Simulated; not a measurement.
# V_Ca-I_O in CaO (Fm-3m), charge −1, part 2 of 2

One charge state (−1) of a complex in CaO (Fm-3m), run in a cell of 54 host atoms with 1 site emptied and I put on another atom's site.

Plane-wave PAW DFT, r2SCAN and PBEsol; relaxation and single points of a defect supercell at fixed charge in a uniform background.

So far: Set-up; Relaxing the atoms, r2SCAN.

## Step 2: Relaxing the atoms, r2SCAN (continued)

Level of this step: plane-wave PAW DFT, r2SCAN; relaxation of all atoms of a defect supercell at fixed charge in a uniform background; PAW set soft_1.

Step by step (22 of 24):

| step | energy less that of the first step (eV) | largest force component (eV/Å) |
| --- | --- | --- |
| 1 | 0.0000 | 8.3770 |
| 2 | -4.6905 | 3.1045 |
| 3 | -6.3898 | 2.1160 |
| 4 | -7.0948 | 1.4414 |
| 5 | -7.4669 | 0.8716 |
| 6 | -7.7405 | 1.0344 |
| 8 | -8.0073 | 0.1049 |
| 9 | -8.0942 | 1.2437 |
| 10 | -8.3432 | 0.6902 |
| 11 | -8.5142 | 0.5375 |
| 12 | -8.5657 | 0.2194 |
| 13 | -8.5514 | 0.2428 |
| 14 | -8.5837 | 0.0339 |
| 15 | -8.5862 | 0.0669 |
| 16 | -8.5894 | 0.0892 |
| 17 | -8.5957 | 0.1284 |
| 19 | -8.1915 | 1.1664 |
| 20 | -8.6389 | 0.0841 |
| 21 | -8.6423 | 0.0458 |
| 22 | -8.6414 | 0.0701 |
| 23 | -8.6436 | 0.0295 |
| 24 | -8.6438 | 0.0106 |

Relaxation steps 13, 19, 22 were tried and not accepted.

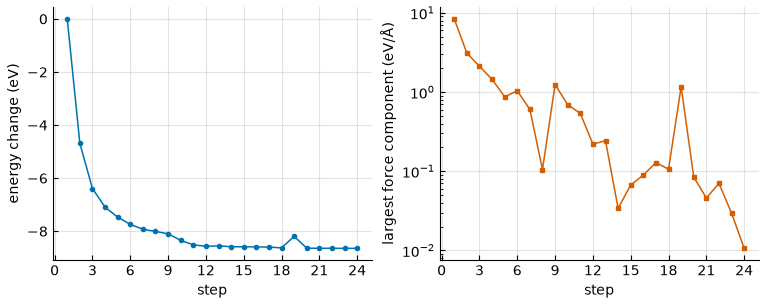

Energy and largest force along the relaxation.

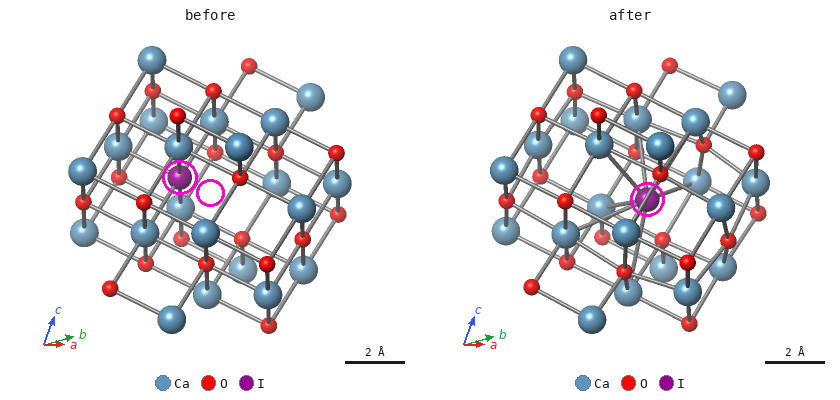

Before and after: the atoms that start within 5 Å of the centre. I28, which moves most, is ringed if it is among them. A ring with no atom in it marks the empty centre.

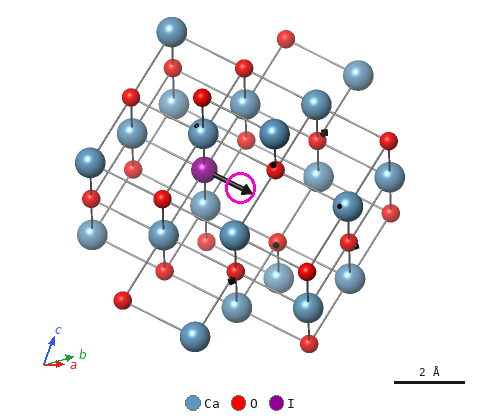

Displacements in the relaxation from the typed sites near the centre, scaled, the mean shift taken out; the longest in the cell stands for 1.78 Å. A ring marks the centre wherever it is empty.

The atoms that moved most (Å, from the sites as typed, ahead of the random displacement, the mean shift of all atoms taken out):

| atom | dx | dy | dz | length |
| --- | --- | --- | --- | --- |
| I28 | 0.005 | 0.015 | 1.784 | 1.784 |
| O34 | 0.363 | -0.010 | 0.050 | 0.367 |
| O44 | -0.361 | 0.004 | 0.053 | 0.364 |
| O46 | -0.004 | 0.210 | -0.053 | 0.217 |
| O32 | 0.003 | -0.208 | -0.048 | 0.213 |
| O50 | -0.004 | -0.005 | 0.182 | 0.182 |
| Ca47 | 0.001 | 0.088 | -0.062 | 0.108 |
| Ca15 | -0.001 | -0.073 | -0.079 | 0.107 |

The largest force component ends at 0.0106 eV/Å, within the tolerance of 0.02 eV/Å. The energy fell by 8.64 eV, counted from the randomly displaced start.

Neighbours of the ideal centre at the end:

| atom | distance (Å) |
| --- | --- |
| I28 | 0.586 |
| Ca35 | 2.766 |
| Ca33 | 2.782 |
| Ca45 | 2.783 |
| Ca47 | 2.785 |
| O46 | 2.848 |
| O32 | 2.850 |
| O34 | 3.022 |
| O44 | 3.039 |

## Step 3: Single point on the relaxed structure

Defect states can disperse in a cell of this size, so the energy is taken again at a 2×2×2 shifted mesh, on the relaxed structure. This run also reports how far each state near the gap is spread, and the spin density at the nuclei.

The sampling is now a 2×2×2 shifted mesh.

Contents of qm1_M2.point/input.yaml:

```yaml
crystal:
  checkpoint: "../qm1_M2.relax.run"
  host: checkpoint
total_charge: -1
basis:
  ecutwfc: 500
  xc_grid: 2
hamiltonian:
  xc: r2scan
  pseudopotentials: { kind: paw, paw: { folder: soft_1 } }
kpoints:
  mp_grid: { grid: [2, 2, 2], shift: [0.5, 0.5, 0.5] }
magnetization:
  spin_polarized: true
  initial_magnetization: 2
  spin_locking: { lock_magnetization: hard }
scf:
  occupations: { method: fermi_dirac, width: 0.01 }
  max_iter: 80
output:
  forces: true
  eigenvalues: true
  charged_corrections:
    epsilon: 3.85
    static_epsilon: 16.67
    defect_position: [0.583333, 0.583333, 0.416667]
  eigenstates: { localisation: true }
  populations: true
  efg: {}
  band_densities: [{ bands: [v1, v1] }, { bands: [c1, c1] }]
  write_density: true
  write_potential: true
  volumetric_format: npy
checkpoint:
  read: "../qm1_M2.relax.run"
  write: "../qm1_M2.point.run"
  compress: false
  write_wavefunctions: false
  write_every: 100000
```

Run with:

```
$ dft run input.yaml --threads 4 --pin off --max-ram 15073MiB --backend cpu --events-out ev --progress --plain --runs-dir out
```

Numbers of over 12 decimals in the logs are rounded to 6 here.

Log:

```text
[...]
crystal.checkpoint: the structure is that of <dir>, a `relax` run, at its step 24: its result, under r2scan at a charge of -1 e; 53 atoms read, 0 with a starting moment; crystal.structure_sha256 for this input is
I: output.efg is read without spin–orbit coupling, which moves field gradients at and beside such atoms by some per cent and up to a factor of two; PAW files take it under magnetization.noncollinear and magnetization.spin_orbit
[...]
Crystal: 53 atoms, lattice volume = 744.345 Å³
Basis set: ecut = 500 eV, 18883 PW (Γ), exchange–correlation on 150×150×150 points (8 copies of the dense FFT grid, shifted against one another)
Bands: 271, of which v1, the nominal top of the filled ones, is band 217 counted from 1 (216 counted from 0)
Symmetry: 1 space group operations
[...]
k-points: 4 of 8 (time reversal used)
[...]
Stability of the state it starts from, as read at its close in the collinear treatment: not read, because the mixer in use, unlike msr1, does not test its closes by its own steps (another_mixer); its run was given moments
Starting moments: Σ|m| = 2 μB on 53 of 53 sites; this step starts from the density that it was given
[...]
SCF iter   9: F=-69758.311622 eV  HF=-69758.311622 eV  |F-HF|=1.87e-8  |Δ(HF+E_count)|=   1.58e-8  Δρ=1.84e-6 (↑1.84e-6 ↓1.78e-6)  dr2=8.04e-8  dr2_τ=7.62e-10  dr2_m=7.55e-10  M=2.000 μB ∫|m|=2.139 μB  ethr=2.30e-11  ⟨swp⟩=21.6  Hψ=18113  notcnv=0
SCF 1 converged in 9 iterations: F = -69758.311622 eV  dr2 = 8.04e-8
[...]
this state was not tested for a lower state beside it, because the mixer in use, unlike msr1, does not test its closes by its own steps (another_mixer; see scf.mixing.algorithm and scf.lower_state_search)
SCF converged after 9 iterations
Magnetization: 2.0000 μB (218.0000 up, 216.0000 down)
Absolute magnetization: 2.1343 μB (∫|ρ↑−ρ↓|, with the PAW one-centre terms)
[...]
Per-site moments (μB) at R_I (Å): [(0.00156416, 0.904446), (0.000937928, 0.982914), (0.000588093, 0.985601), [... 50 left out ...]
Free energy (F): -69758.311622 eV
[...]
Internal energy: -69758.311622 eV  (E = F + TS)
E sigma→0 (E₀):  -69758.311622 eV
Fermi energy:    10.239312 (↑ 11.557476, ↓ 9.088953) eV
[...]
--- Forces (eV/Å), atoms counted from 1 ---
  atom   1  Ca    -0.00755681    -0.00855763     0.00451560
  atom   2  O     -0.00483586    -0.00878707    -0.00728357
  [... 25 atoms left out ...]
  atom  28  I     -0.03435709    -0.02920411    -0.06212759
  [... 3 atoms left out ...]
  atom  32  O     -0.01148654     0.01281945    -0.00911290
  atom  33  Ca     0.01829548     0.00513346     0.02784386
  atom  34  O     -0.00409654     0.02908824     0.00157005
  atom  35  Ca     0.00019463    -0.00642811     0.00780926
  [... 8 atoms left out ...]
  atom  44  O      0.01045279    -0.02533437    -0.00886142
  atom  45  Ca    -0.00436298     0.01671749     0.03003871
  atom  46  O      0.01331587    -0.00085341     0.01887752
  atom  47  Ca    -0.01356161    -0.02092820    -0.00339826
  [... 4 atoms left out ...]
  atom  52  Ca     0.01321081     0.01252635    -0.00298706
  [... 1 atom left out ...]
  max |Σ_I F_I| component: 6.21e-2 eV/Å
--- PAW observables at the nuclei: V_zz in 10²¹ V/m², potentials from the cell's mean, atoms counted from 1 ---
  [... 54 lines on atoms farther from the defect left out ...]
  atom  28  I  V_zz =   +66.038442   η = 0.2018   by run symmetry: allowed
            electrostatic potential = -8889.525351 V   contact ρ = 1714848.907799 e/Å³   contact ρ_s (e/Å³): all electrons +2.461480, valence +1.739668
  [... 6 lines on atoms farther from the defect left out ...]
  atom  32  O  V_zz =    +4.363937   η = 0.0535   by run symmetry: allowed
[...]
atom  33  Ca V_zz =    +1.968595   η = 0.3813   by run symmetry: allowed
[...]
atom  34  O  V_zz =    -4.553161   η = 0.1064   by run symmetry: allowed
[...]
atom  35  Ca V_zz =    +1.323946   η = 0.4344   by run symmetry: allowed
[...]
atom  44  O  V_zz =    -4.518491   η = 0.0988   by run symmetry: allowed
[...]
atom  45  Ca V_zz =    +1.316201   η = 0.3899   by run symmetry: allowed
[...]
atom  46  O  V_zz =    +4.785285   η = 0.0470   by run symmetry: allowed
[...]
atom  47  Ca V_zz =    +1.911562   η = 0.4419   by run symmetry: allowed
[...]
atom  52  Ca V_zz =    -1.428870   η = 0.8265   by run symmetry: allowed
[...]
--- Charged-cell corrections in eV (Makov–Payne, q = -1.000 e, ε = 3.850 of the electrons, 16.670 with the ions) ---
[...]
E_corr1          = +0.595995  (monopole, q²α_M/2εL)
  F Makov-Payne    = n/a  (the rows are of the electrons' constant alone; dft place-levels tells what screens the charge)
[...]
--- Band table (eV; the first three rows and the last of 8) ---
[...]
[... further k-points left out ...]
--- Löwdin populations: 53 sites ---
  site symbol       q [e]    m [muB]
     0     Ca      8.3340     0.0015
     1      O      7.3690     0.0009
  [... 25 atoms left out ...]
    27      I     17.0919     0.4415
  [... 3 atoms left out ...]
    31      O      7.2475     0.2619
    32     Ca      8.3869     0.0537
    33      O      7.3809     0.0072
    34     Ca      8.3884     0.0396
  [... 8 atoms left out ...]
    43      O      7.3807     0.0070
    44     Ca      8.3896     0.0408
    45      O      7.2387     0.2778
    46     Ca      8.3844     0.0508
  [... 4 atoms left out ...]
    51     Ca      8.3416     0.0001
  [... 1 atom left out ...]
  spilling = 0.019192 (of n_electrons = 434.000000)
--- Band densities, each state counted as filled ---
  window                                       electrons  max residual (eV)  cut levels
  bands: [v1, v1]                    1.000000 + 1.000000             2.9e-4           0
  bands: [c1, c1]                    1.000000 + 1.000000             1.0e-4           0
```

The job ended after 4.4 min (4 threads of Arm Neoverse V1, shared host; peak memory 5.2 GiB).

Under r2SCAN at a 2×2×2 shifted mesh the largest force component on this structure is 0.06 eV/Å.

From eigenstates.tsv, first k-point; energies on the run's zero. The participation number counts the atoms that a state is spread over, of 53; bands count from 0.

| spin | band | energy (eV) | occupation | participation | largest share on | share |
| --- | --- | --- | --- | --- | --- | --- |
| down | 210 | 7.304 | 1.00 | 17.9 | O50 | 0.15 |
| down | 211 | 7.389 | 1.00 | 13.9 | O44 | 0.15 |
| down | 212 | 7.490 | 1.00 | 14.3 | O44 | 0.15 |
| down | 213 | 7.535 | 1.00 | 7.7 | O50 | 0.28 |
| down | 214 | 7.997 | 1.00 | 7.0 | I28 | 0.25 |
| down | 215 | 8.809 | 1.00 | 4.5 | I28 | 0.29 |
| down | 216 | 9.359 | 0.00 | 4.3 | I28 | 0.35 |
| down | 217 | 12.193 | 0.00 | 41.7 | Ca33 | 0.04 |
| down | 218 | 12.286 | 0.00 | 42.2 | Ca33 | 0.04 |
| down | 219 | 12.312 | 0.00 | 42.4 | Ca43 | 0.04 |
| down | 220 | 12.540 | 0.00 | 17.4 | Ca29 | 0.14 |
| up | 212 | 7.450 | 1.00 | 14.6 | O44 | 0.14 |
| up | 213 | 7.505 | 1.00 | 7.9 | O50 | 0.27 |
| up | 214 | 7.804 | 1.00 | 6.7 | O50 | 0.25 |
| up | 215 | 8.266 | 1.00 | 4.3 | I28 | 0.36 |
| up | 216 | 8.715 | 1.00 | 4.5 | O44 | 0.27 |
| up | 217 | 11.117 | 1.00 | 8.4 | Ca29 | 0.25 |
| up | 218 | 12.172 | 0.00 | 39.9 | Ca33 | 0.05 |
| up | 219 | 12.259 | 0.00 | 42.3 | Ca29 | 0.04 |
| up | 220 | 12.286 | 0.00 | 42.1 | Ca47 | 0.04 |
| up | 221 | 12.695 | 0.00 | 38.0 | Ca29 | 0.08 |
| up | 222 | 12.725 | 0.00 | 40.0 | Ca29 | 0.07 |

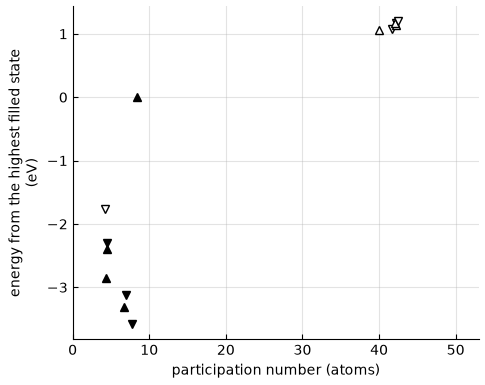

States next to the filling edge at the first k-point: energy against spread. Filled marks are occupied, open marks empty; triangles up and down are the spins.

Under r2SCAN at the first k-point of a 2×2×2 shifted mesh, the highest filled state is spin up, spread over 8 of 53 atoms, and the lowest empty one, 1.76 eV below it, is spin down, spread over 4 of 53 atoms.

Löwdin populations of the atoms near the centre, and their excess over far atoms of the same element, which can also hold differences between inequivalent host sites (the log counts sites from 0):

| atom | distance from the centre (Å) | electrons | excess |
| --- | --- | --- | --- |
| I28 | 0.59 | 17.092 | - |
| Ca35 | 2.77 | 8.388 | 0.052 |
| Ca33 | 2.78 | 8.387 | 0.051 |
| Ca45 | 2.78 | 8.390 | 0.054 |
| Ca47 | 2.79 | 8.384 | 0.048 |
| O46 | 2.85 | 7.239 | -0.133 |
| O32 | 2.85 | 7.248 | -0.124 |
| O34 | 3.02 | 7.381 | 0.009 |

The largest moments in the atoms' spheres: I28 0.28, O46 0.27, O32 0.25, Ca29 0.05, Ca33 0.03, Ca47 0.03 μB.

Isotropic hyperfine couplings from the contact spin densities (Fermi contact term with core polarisation, no dipolar part), the largest:

| atom | isotope | distance from the centre (Å) | contact spin density (e/Å³) | A (MHz) |
| --- | --- | --- | --- | --- |
| I28 | 127I | 0.59 | 2.46 | 164.2 |
| Ca29 | 43Ca | 3.70 | 1.85 | -41.3 |
| O46 | 17O | 2.85 | 0.846 | -38.0 |
| O32 | 17O | 2.85 | 0.797 | -35.8 |
| Ca33 | 43Ca | 2.78 | 0.490 | -10.9 |
| Ca47 | 43Ca | 2.79 | 0.452 | -10.1 |
| Ca45 | 43Ca | 2.78 | 0.290 | -6.5 |
| Ca35 | 43Ca | 2.77 | 0.275 | -6.1 |
| Ca11 | 43Ca | 4.96 | 0.241 | -5.4 |
| O50 | 17O | 3.78 | 0.118 | -5.3 |

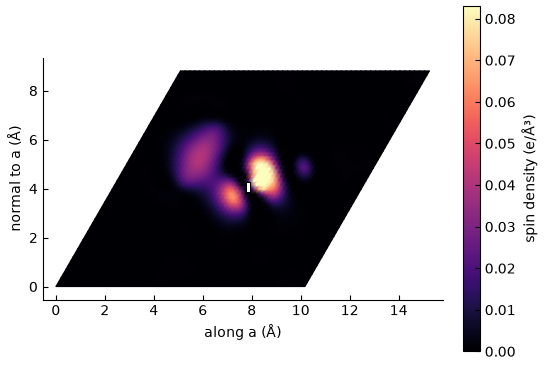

Spin density in the ac plane at fractional y = 0.583, through the centre, with atoms of I within 0.45 Å of it.

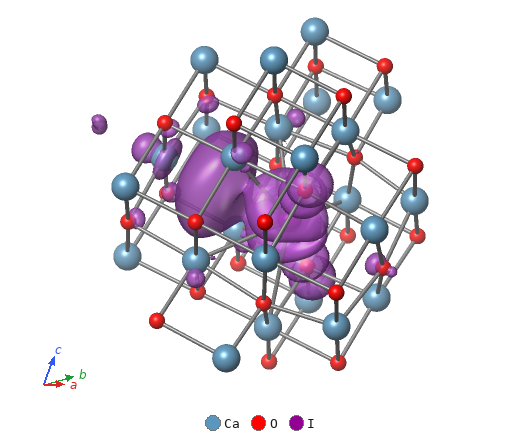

Surface of spin density = 0.018 e/Å³, which holds about 70 % of the integral of its size. Atoms within 5.5 Å of the centre are drawn.

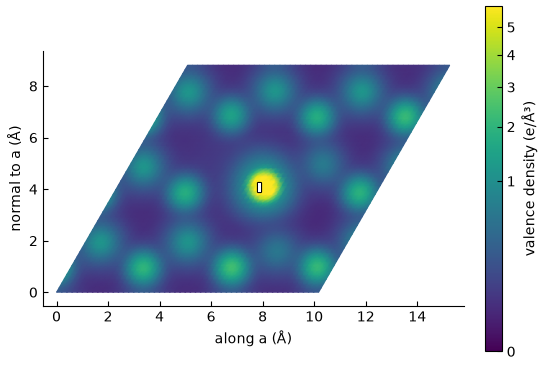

Valence density in the ac plane at fractional y = 0.583, through the centre, with atoms of I within 0.45 Å of it. It is the smooth field of the valence electrons, not physical close to the nuclei. The colour scale is stretched toward low values.

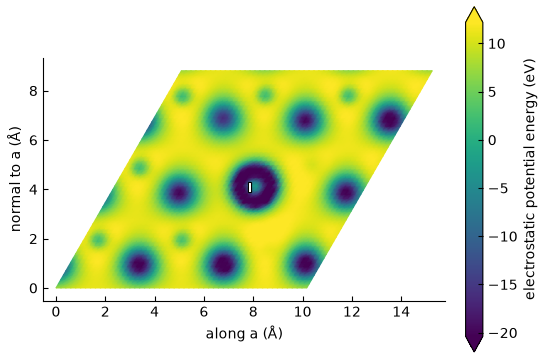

Electrostatic potential energy in the ac plane at fractional y = 0.583, through the centre, with atoms of I within 0.45 Å of it. With pseudopotentials it is smooth inside the atoms' cores, unlike the true potential.

## Step 4: Single point, PBEsol

PBEsol on the same structure is run to see how far the result rests on the functional, though not on the errors that semilocal functionals share; the sampling changes too, to one point at (¼, ¼, ¼), so differences hold both changes.

The sampling is now one point at (¼, ¼, ¼).

Contents of qm1_M2.pbesol/input.yaml:

```yaml
crystal:
  checkpoint: "../qm1_M2.relax.run"
  host: checkpoint
total_charge: -1
basis:
  ecutwfc: 420
  xc_grid: 2
hamiltonian:
  xc: pbesol
  pseudopotentials: { kind: paw, paw: { folder: soft_1 }, xc_functional: pbe }
kpoints:
  mp_grid: { grid: [1, 1, 1], shift: [0.25, 0.25, 0.25] }
magnetization:
  spin_polarized: true
  initial_magnetization: 2
  spin_locking: { lock_magnetization: hard }
scf:
  occupations: { method: fermi_dirac, width: 0.01 }
  max_iter: 80
output:
  forces: true
  eigenvalues: true
  charged_corrections:
    epsilon: 3.85
    static_epsilon: 16.67
    defect_position: [0.583333, 0.583333, 0.416667]
checkpoint:
  write: "../qm1_M2.pbesol.run"
  compress: false
  write_wavefunctions: false
  write_every: 100000
```

Log:

```text
[...]
Crystal: 53 atoms, lattice volume = 744.345 Å³
Basis set: ecut = 420 eV, 14361 PW (Γ), exchange–correlation on 144×144×144 points (8 copies of the dense FFT grid, shifted against one another)
Bands: 271, of which v1, the nominal top of the filled ones, is band 217 counted from 1 (216 counted from 0)
Symmetry: 1 space group operations
[...]
k-points: 1
[...]
Starting moments: Σ|m| = 2 μB on 3 of 53 sites
[...]
SCF iter   1: F=—  HF=-68756.759767 eV  |F-HF|=—  |Δ(HF+E_count)|=         —  Δρ=6.47e-2 (↑6.47e-2 ↓5.75e-2)  dr2=1.64e2  dr2_m=6.67e-1  M=2.000 μB ∫|m|=2.127 μB  β_m=0.30  ethr=3.10e-3  ⟨swp⟩=9.5  Hψ=2754  notcnv=0  defer=61
[...]
--- Forces (eV/Å), atoms counted from 1 ---
  atom   1  Ca     0.00528244     0.00520775    -0.04189439
  atom   2  O     -0.00184727    -0.00722428     0.00578655
  [... 25 atoms left out ...]
  atom  28  I      0.00668406     0.00107267    -0.05904970
  [... 3 atoms left out ...]
  atom  32  O      0.01284434     0.04616188     0.00156376
  atom  33  Ca    -0.01279085    -0.08686690     0.01512900
  atom  34  O     -0.05861840    -0.01721006     0.01737369
  atom  35  Ca     0.06705552     0.00791199     0.00125291
  [... 8 atoms left out ...]
  atom  44  O      0.05288109     0.01525263     0.02097860
  atom  45  Ca    -0.06787489    -0.01200400    -0.00569913
  atom  46  O     -0.01853979    -0.04458354    -0.00679212
  atom  47  Ca     0.00954371     0.08685920     0.03887664
  [... 4 atoms left out ...]
  atom  52  Ca     0.00471968     0.01039621    -0.01337903
  [... 1 atom left out ...]
  max |Σ_I F_I| component: 1.71e-4 eV/Å
[...]
E_corr1          = +0.595995  (monopole, q²α_M/2εL)
[...]
--- Band table (eV) ---
[...]
[key lines of the parts left out:]
SCF converged after 13 iterations
Magnetization: 2.0000 μB (218.0000 up, 216.0000 down)
Free energy (F): -68727.349879 eV
Fermi energy:    10.125411 (↑ 11.413794, ↓ 9.018525) eV
```

It took 44 s on 4 threads; peak memory 2.2 GiB.

Under PBEsol at one point at (¼, ¼, ¼) the largest force component on this structure is 0.09 eV/Å.

The largest moments in the atoms' spheres: I28 0.26, O46 0.25, O32 0.24, Ca29 0.05, Ca33 0.03, Ca47 0.03 μB.

From the caveats of place-levels on the r2SCAN run of this state at a 2×2×2 shifted mesh, each cut to its opening words:

- charge −1 (2 μB): its alignment with the host at atomic sites is doubtful: the cell is too small to show whether the defect's potential has decayed: take a larger one
- charge −1 (2 μB): the far atoms show a dipole or second moment of the defect's charge, for which the correction takes or leaves out 4.323 eV: further moments aren't read, and [...]
- charge −1 (2 μB): its moments are held at its close (magnetization.spin_locking), by a field of 0.881 eV a Bohr magneton, and its energy and levels are of the state that this [...]
- charge −1 (2 μB): flagged: stability check not made

## Step 5: Summary of results

```json
{
 "charge": "−1",
 "total moment": "2.00 μB, locked in the input",
 "energy over the lowest state of this charge, uncorrected": "3.35 eV",
 "energy gained in the first finished relaxation of this state as set up": "8.64 eV, from the randomly displaced start",
 "largest displacement from the ideal sites (r2SCAN)": "1.78 Å",
 "atoms nearest to the centre (r2SCAN)": "I 0.59, Ca 2.77, Ca 2.78, Ca 2.78, Ca 2.79, O 2.85, O 2.85 Å",
 "correction by place-levels, image charge and alignment (r2SCAN)": "0.00 eV",
 "highest filled state at the first k-point": "spin up, spread over 8 of 53 atoms",
 "lowest empty state at the first k-point": "1.76 eV below it, spin down, spread over 4 of 53 atoms",
 "largest contact hyperfine coupling": "164 MHz (127I, I28)"
}
```

What this shows: At charge −1 the cell relaxes by 8.64 eV from its start (a figure that depends in part on that start) in its first finished relaxation; after the last one (r2SCAN) atoms stand up to 1.78 Å from the ideal sites; at the first k-point the highest filled state is spread over 8 of 53 atoms and the lowest empty one lies 1.76 eV below it. place-levels (r2SCAN) holds charge −1 at 0 μB (lowest) and 2 μB (3.38 eV over the lowest), and puts (0/−1) at 0.76 eV (no change of the lowest state) and (−1/−2) at 4.24 eV (with band filling) above the valence top, with a gap of 4.20 eV. Another run of this charge, with another spin or start, lies 3.35 eV lower under r2SCAN at a 2×2×2 shifted mesh, so this is not the ground state. The energy fell by 8.644 eV from the randomly displaced start; against the sites as typed, I28 ends farthest off, by 1.78 Å, once the mean shift is taken out. What this leaves open: r2SCAN makes the gap too small and tends to spread out bound carriers; spin–orbit coupling, which can matter with heavy atoms, is left out.

[Logs are printed without paths, hosts, clocks, repeated set-up lines and the standing remarks that a program may print on its own settings, such as how far it seeks lower states.]

[Hosts, paths, dates, database ids (printed as entryN), source tags and the programs' standing remarks are cut or masked in the printed files.]

[A defect's name tells the site on which it was built; relaxed atoms can leave that site.]

[For some hosts the program warned that the k-mesh of the response run may be too coarse for force constants and the static dielectric constant; such warnings are not shown here.]
